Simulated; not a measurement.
Geometry relaxation, with input and output: Mo$_{6}$S (part 1 of 2)

Mo$_{6}$S (slab, 7 atoms in the cell), computed with DFT PBE, scalar-relativistic, plane waves, PAW, PAW set soft_1, no spin polarisation.

The structure derives from an entry of the Crystallography Open Database. The input holds or restrains some coordinates. Forces given for the steps count only the free coordinates. Figures and captions count atoms from 1; the log counts them from 0 in places.

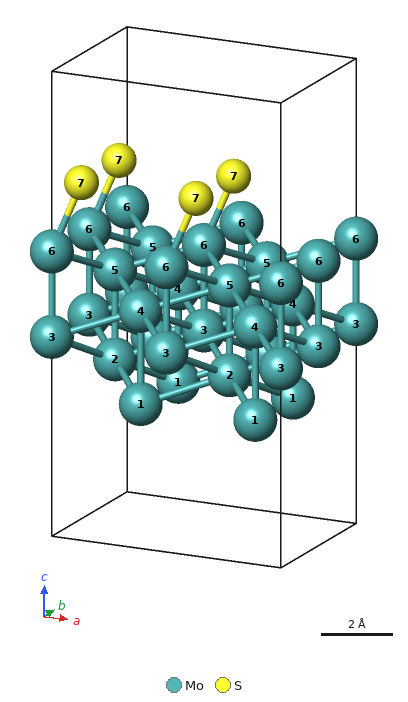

Fig. 1: The starting structure (ball-and-stick view of the 2 × 2 repeat of the cell, with the vacuum cut short, seen slightly off an axis; atoms are numbered from 1 in the order of the input). An atom can appear more than once, as a periodic image. Near neighbours in the periodic cell (some may lie outside the picture): Mo has 4 Mo at 2.66 to 2.74 Å; Mo has 7 Mo at 2.43 to 2.74 Å; Mo has 4 Mo at 2.43 to 2.70 Å and 1 S at 2.17 Å; S has 1 Mo at 2.17 Å.

### The input
```yaml
crystal:
  lattice:
    - [4.4695765303, 0.0, 0.0]
    - [-2.2347882651, 3.8707668194, 0.0]
    - [0.0, 0.0, 19.7595667358]
  atoms:
    - { symbol: Mo, position: [0.6666666667, 0.3333333333, 0.2024335884] }
    - { symbol: Mo, position: [0.3333333333, 0.6666666667, 0.2486060831] }
    - { symbol: Mo, position: [0.0, 0.0, 0.2947785777] }
    - { symbol: Mo, position: [0.6666666667, 0.3333333333, 0.3368821122] }
    - { symbol: Mo, position: [0.3333333333, 0.6666666667, 0.3779725574] }
    - { symbol: Mo, position: [0.0, 0.0, 0.4180034333] }
    - { symbol: S, position: [0.2222222222, 0.1111111111, 0.5186954123] }
basis:
  ecutwfc: 420
kpoints:
  mp_grid: { grid: [6, 6, 1] }
hamiltonian:
  xc: pbe
  pseudopotentials: { kind: paw, paw: { folder: soft_1 } }
scf:
  occupations: { method: gaussian, width: 0.1 }
output:
  forces: true
  eigenvalues: true
  write_density: true
  write_potential: true
  elf: true
  volumetric_format: npy
relax:
  adjacent_minimum: "off"
  f_tol: 0.025
  max_steps: 16
  constraints: [{ sites: [0, 1, 2, 3, 4, 5] }, { sites: [6], fix: xy }]
efield:
  axis: 3
  dipole_correction: true
  ramp_width: 0.04
```

Run on 1 thread of AMD EPYC (Zen 5), 32 GiB of memory available, shared host.

Launch command:
```bash
dft run input.yaml --threads 1 --pin off --max-ram 3072MiB --backend cpu --events-out ev --progress --plain --runs-dir out
```

### The program's output
```
Engine: dft, x86_64-unknown-linux-gnu
Pseudopotentials: kind: paw
Pseudopotential: Mo, paw, valence charge 14, recommended cutoff 420 eV (normal), [file]
Pseudopotential: S, paw, valence charge 6, recommended cutoff 420 eV (normal), [file]
Functional definition: PBE
  parameter kappa = 0.804
  parameter beta = 0.06672455060314922
  exchange = pbe_x(kappa = kappa, mu = beta*pi^2/3)
  correlation = pbe_c(beta = beta)
Crystal: 7 atoms, lattice volume = 341.854 Å³
Basis set: ecut = 420 eV, 6697 PW (Γ), exchange–correlation on 60×60×270 points (8 copies of the dense FFT grid, shifted against one another)
Bands: 54, of which v1, the nominal top of the filled ones, is band 45 counted from 1 (44 counted from 0)
Symmetry: 2 space group operations
Space group: Cm (ITA 8), of the structure as read, at distance tolerance 7.0e-5 Å
k-points: 13 of 36 (time reversal used)
Non-local potential: Mo, projectors of the file, l = 0: 3, l = 1: 2, l = 2: 2, l = 3: 1
Non-local potential: S, projectors of the file, l = 0: 2, l = 1: 2, l = 2: 1
PAW form: soft (Blöchl's): semilocal exchange-correlation on the pseudo side does not see the compensation charge
PAW one-centre angular grid: Mo, 590 points (default); XC on 64 Gauss nodes
PAW one-centre angular grid: S, 110 points (default); XC on 64 Gauss nodes
Initial density: superposition of atomic densities (neutral atoms: chi_scale 0, normalization atom)
Initial wavefunctions: pseudopotential atomic-orbital guess
Functional: x = pbe(κ = 0.804, μ = 0.2195149727645171), c = pbe(β = 0.06672455060314922)
SCF iter   1: F=—  HF=-30638.201236 eV  |F-HF|=—  |Δ(HF+E_count)|=         —  Δρ=5.95e-2  dr2=4.13e1  ethr=3.10e-3  p=-0.000 e·Å  D=-1.17e-6 V/Å  ΔV_dip=0.00 eV  dr2_dipole=1.01e1  V_vac-E_F(+/−)=6.21/6.21 eV  ⟨swp⟩=9.7  Hψ=3574  notcnv=0
efield: sawtooth ramp at fractional position 0.8406 (placed from the atoms, in the widest stretch of the axis that holds none; the zero of the levels goes with the place), width 0.0400; the density the first Hamiltonian is built on has a dipole p = -0.000 e·Å; the dipole correction subtracts the counter field D = -1.17e-6 V/Å, which shifts the + side's vacuum level by +0.00 eV against the − side's; the planar-averaged density in the ramp window peaks in size at 1.8e-6 e/Å³
preconditioner: auto → LDOS  [insulator: Δε(μ)=0.174 eV  Ē_g=4.649 eV  σ=0.100 eV  W_gap=0.68  n_scr=66 (ndim 8)  ℏωp=13.0 eV  f_vac=0.543  D(μ)=4.98/eV (n_scr^D=16)  ε∞_Penn≈8.8  β→1.0]
SCF iter   2: F=—  HF=-30641.443301 eV  |F-HF|=—  |Δ(HF+E_count)|=    3.24e0  Δρ=7.41e-2  dr2=1.70e2  ethr=3.10e-3  p=-0.704 e·Å  D=-3.72e-1 V/Å  ΔV_dip=7.36 eV  dr2_dipole=9.60e1  V_vac-E_F(+/−)=7.29/-0.07 eV  ⟨swp⟩=8.0  Hψ=2448  notcnv=0  defer=43  recentre
SCF iter   3: F=—  HF=-30633.176501 eV  |F-HF|=—  |Δ(HF+E_count)|=    8.27e0  Δρ=2.26e-2  dr2=7.17e0  ethr=3.10e-3  p=-0.152 e·Å  D=-8.07e-2 V/Å  ΔV_dip=1.59 eV  dr2_dipole=2.40e0  V_vac-E_F(+/−)=6.19/4.60 eV  ⟨swp⟩=7.1  Hψ=2169  notcnv=0  defer=28
SCF iter   4: F=—  HF=-30632.531351 eV  |F-HF|=—  |Δ(HF+E_count)|=   6.45e-1  Δρ=5.14e-3  dr2=2.05e-1  ethr=3.10e-3  p=-0.218 e·Å  D=-1.16e-1 V/Å  ΔV_dip=2.29 eV  dr2_dipole=7.36e-2  V_vac-E_F(+/−)=6.10/3.82 eV  ⟨swp⟩=4.3  Hψ=1182  notcnv=0  defer=30
SCF iter   5: F=—  HF=-30632.507193 eV  |F-HF|=—  |Δ(HF+E_count)|=   2.42e-2  Δρ=1.69e-3  dr2=2.34e-2  ethr=2.28e-4  p=-0.242 e·Å  D=-1.28e-1 V/Å  ΔV_dip=2.53 eV  dr2_dipole=8.62e-4  V_vac-E_F(+/−)=6.14/3.61 eV  ⟨swp⟩=4.6  Hψ=1501  notcnv=0  defer=32
SCF iter   6: F=—  HF=-30632.507341 eV  |F-HF|=—  |Δ(HF+E_count)|=   1.47e-4  Δρ=8.15e-4  dr2=6.84e-3  ethr=2.60e-5  p=-0.256 e·Å  D=-1.36e-1 V/Å  ΔV_dip=2.68 eV  dr2_dipole=9.73e-4  V_vac-E_F(+/−)=6.13/3.45 eV  ⟨swp⟩=2.8  Hψ=1177  notcnv=0  defer=30
SCF iter   7: F=—  HF=-30632.507460 eV  |F-HF|=—  |Δ(HF+E_count)|=   1.19e-4  Δρ=2.30e-4  dr2=2.63e-4  ethr=7.60e-6  p=-0.259 e·Å  D=-1.37e-1 V/Å  ΔV_dip=2.71 eV  dr2_dipole=8.57e-7  V_vac-E_F(+/−)=6.13/3.42 eV  ⟨swp⟩=2.1  Hψ=990  notcnv=0  defer=30
SCF iter   8: F=—  HF=-30632.507514 eV  |F-HF|=—  |Δ(HF+E_count)|=   5.42e-5  Δρ=9.22e-5  dr2=7.88e-5  ethr=2.92e-7  p=-0.259 e·Å  D=-1.37e-1 V/Å  ΔV_dip=2.70 eV  dr2_dipole=1.63e-5  V_vac-E_F(+/−)=6.13/3.42 eV  ⟨swp⟩=3.2  Hψ=1195  notcnv=0  defer=30
SCF iter   9: F=—  HF=-30632.507527 eV  |F-HF|=—  |Δ(HF+E_count)|=   1.27e-5  Δρ=3.43e-5  dr2=3.23e-5  ethr=8.76e-8  p=-0.258 e·Å  D=-1.37e-1 V/Å  ΔV_dip=2.70 eV  dr2_dipole=1.89e-5  V_vac-E_F(+/−)=6.13/3.43 eV  ⟨swp⟩=2.0  Hψ=852  notcnv=0  defer=30
SCF iter  10: F=-30632.507524 eV  HF=-30632.507527 eV  |F-HF|=2.91e-6  |Δ(HF+E_count)|=   2.04e-7  Δρ=1.50e-5  dr2=2.68e-6  ethr=1.74e-8  p=-0.259 e·Å  D=-1.37e-1 V/Å  ΔV_dip=2.71 eV  dr2_dipole=1.18e-6  V_vac-E_F(+/−)=6.13/3.42 eV  ⟨swp⟩=28.2  Hψ=7870  notcnv=0
SCF 1 converged in 10 iterations: F = -30632.507524 eV  dr2 = 2.68e-6
  greatest PAW one-centre occupation: 0.999 electrons in one spin orbital (limit 2), on the Mo atom at site 1 (counted from 0), in its partial waves of l = 0
relax step   1: F+E_penalty+E_count = -30632.50752388 eV  Δ(F+E_penalty+E_count) = +0.000e0 eV  max|allowed force component| = 1.128e-2 eV/Å  Δτ_max = 0.0000 Å  (10 SCF iters, dr2 threshold 1.56e-5 eV, accepted)
Initial density: handed on by an earlier stage of this run
Initial wavefunctions: those handed on with the density
iter 1 solved again at ethr=2.97e-9 eV; its pass at ethr=3.10e-3 eV (dr2=2.67e-6 eV) is discarded
SCF iter   1: F=—  HF=-30632.507504 eV  |F-HF|=—  |Δ(HF+E_count)|=         —  Δρ=1.50e-5  dr2=2.68e-6  ethr=2.97e-9  p=-0.259 e·Å  D=-1.37e-1 V/Å  ΔV_dip=2.71 eV  dr2_dipole=1.19e-6  V_vac-E_F(+/−)=6.13/3.42 eV  ⟨swp⟩=1.0  Hψ=1742  notcnv=0
efield: sawtooth ramp at fractional position 0.8406 (handed on by an earlier solve), width 0.0400; the density the first Hamiltonian is built on has a dipole p = -0.259 e·Å; the dipole correction subtracts the counter field D = -1.37e-1 V/Å, which shifts the + side's vacuum level by +2.71 eV against the − side's; the planar-averaged density in the ramp window peaks in size at 4.3e-6 e/Å³
preconditioner: auto → LDOS  [metal: Δε(μ)=0.023 eV  Ē_g=4.005 eV  σ=0.100 eV  W_gap=0.13  n_scr=66 (ndim 8)  ℏωp=13.0 eV  f_vac=0.553  D(μ)=8.00/eV (n_scr^D=54)  β→1.0]
SCF iter   2: F=—  HF=-30632.507527 eV  |F-HF|=—  |Δ(HF+E_count)|=   2.29e-5  Δρ=1.45e-5  dr2=1.83e-6  ethr=2.97e-9  p=-0.259 e·Å  D=-1.37e-1 V/Å  ΔV_dip=2.71 eV  dr2_dipole=5.16e-9  V_vac-E_F(+/−)=6.13/3.42 eV  ⟨swp⟩=2.0  Hψ=935  notcnv=0
SCF iter   3: F=—  HF=-30632.507527 eV  |F-HF|=—  |Δ(HF+E_count)|=   8.93e-8  Δρ=5.94e-6  dr2=2.86e-7  ethr=2.04e-9  p=-0.259 e·Å  D=-1.37e-1 V/Å  ΔV_dip=2.71 eV  dr2_dipole=1.54e-8  V_vac-E_F(+/−)=6.13/3.42 eV  ⟨swp⟩=2.0  Hψ=929  notcnv=0
SCF iter   4: F=-30632.507527 eV  HF=-30632.507527 eV  |F-HF|=1.23e-8  |Δ(HF+E_count)|=   1.66e-8  Δρ=1.24e-6  dr2=1.59e-8  ethr=1.11e-10  p=-0.259 e·Å  D=-1.37e-1 V/Å  ΔV_dip=2.71 eV  dr2_dipole=5.94e-9  V_vac-E_F(+/−)=6.13/3.42 eV  ⟨swp⟩=11.6  Hψ=5266  notcnv=0
SCF 2 converged in 4 iterations: F = -30632.507527 eV  dr2 = 1.59e-8
relax step   2: F+E_penalty+E_count = -30632.50752726 eV  Δ(F+E_penalty+E_count) = -3.383e-6 eV  max|allowed force component| = 1.107e-2 eV/Å  Δτ_max = 0.0000 Å  (4 SCF iters, accepted)
```

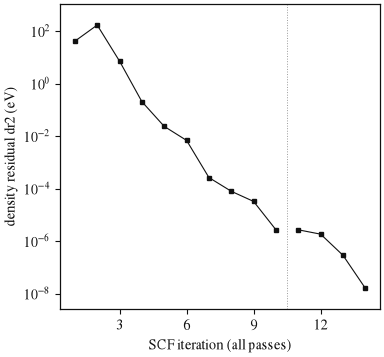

Fig. 2: Convergence of the self-consistent field: density residual dr2 against the SCF iteration. The dotted lines part the SCF passes of the relaxation: geometry steps, rejected trials and re-solves on a re-selected basis. The passes take 10 and 4 iterations.

```
WARN: The output density's exchange-correlation potential varies sharply where the density is thin. Do not read a vacuum level from v_tot or v_xc, or from such a field of the output density. On a cell that repeats whose density bears no net charge and no dipole along the vacuum's axis use v_es (v_loc + v_h of the components); under efield.dipole_correction with no amplitude use v_es + v_field, which holds any external_charges[].barrier, or the levels of the report's work_function block, which leave it out; under a non-zero efield.amplitude the vacuum is tilted and has no level; on a cell that repeats and bears such a dipole with no correction it is tilted too, and efield.dipole_correction with no amplitude gives each side of its ramp a level where efield: is served; in a cell that repeats whose density bears a net charge (total_charge, or a fill off its count) it is curved and has none; of a slab under crystal.periodic whose density bears no net charge use v_es, which has a level on each side, short of where the two are joined; of another it falls or rises all the way out and has none; of a slab beside external_charges read slab_vacuum_level instead, which it has where they leave it neutral. The grid or the basis barely resolves most such structure, and the values can differ between equally converged runs; as a rule a tighter scf.convergence.dr2_threshold does not remove it. Where the density itself ripples (under the LDA too) a higher basis.ecutwfc lessens it. The files hold the spikes' plane waves up to the density's cutoff. Files: v_tot_of_output_density and the like, and their columns of v_z.tsv (output.write_potential); v_xc_of_output_density and the like, and their columns of v_comp_z.tsv (output.write_potential_components). Measured: with its Gaussian average of σ = 0.25 Å subtracted twice, the exchange-correlation potential is over 0.1 eV at 217 of the grid points where the equally averaged density (valence and model cores) is under 1e-3 e/Å³, and 0.261 eV at the most among them, at an averaged density of 5.2e-8 e/Å³. The input density's (outcome.potential() and, of a run that writes arrays, v_tot and v_xc) is over 0.1 eV, so measured, at 58 points of its own thin density, 0.196 eV at the most. See output.write_potential in the manual, Limitations
SCF converged after 4 iterations
Free energy (F): -30632.507527 eV
Harris-Foulkes:  -30632.507527 eV  (|F-HF|=1.23e-8)
Internal energy: -30632.467510 eV  (E = F + TS)
E sigma→0 (E₀):  -30632.487519 eV
Entropy (-TS):   -0.040017 eV (-5.717 meV/atom)
Fermi energy:    2.894605 eV
Dipole field:    D = -0.137082 V/Å  (p = -0.258976 e·Å, saw-weighted, corrected)
Work function:   Φ+ = 6.1291 eV   Φ− = 3.4204 eV
Levels:          The Fermi level and band energies are counted from a zero that moves with the ramp; work functions are not
```

The PBE relaxation behind this (7 atoms in its input) took 18 s on one thread of AMD EPYC 9R45 (Zen 5). The machine was shared with other jobs. The program was a development build.
